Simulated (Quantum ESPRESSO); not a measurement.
# The band structure of NaYS₂

NaYS₂ (space group R3̄m, No. 166); a = 3.960 Å and c = 19.867 Å. These bands were calculated in Quantum ESPRESSO with the LDA functional (a plane-wave cutoff of 1034 eV). Dots are the computed points. Zero is the top of the valence band.

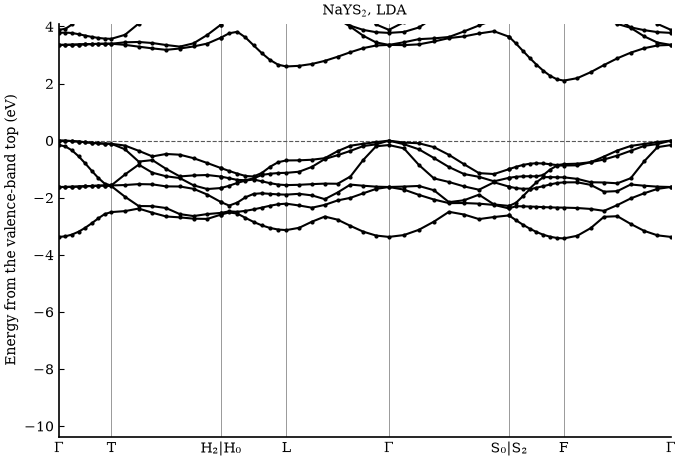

Along this path the valence-band top lies at Γ and the conduction-band bottom at F. The gap between them is 2.10 eV and indirect; the smallest vertical gap is 2.93 eV, at F. The top valence bands (6 of them) reach down to −3.4 eV. LDA as a rule gives too small a gap, so the measured one is probably larger.

Wall times in the study that this comes from, which may hold more runs than are used here (Quantum ESPRESSO's pw.x, LDA, NaYS2, 4 atoms, cutoff 76 Ry), all on 4 MPI ranks of Arm Neoverse V1, shared host:

| run | k-mesh | wall time |
| --- | --- | --- |
| SCF | 6×6×6 | 63 s |
| bands at fixed density | – | 36 s |

Each time is that of one step. Some steps read the files of earlier runs, which need not all be listed here.

[This study's Quantum ESPRESSO runs used version 7.5.]
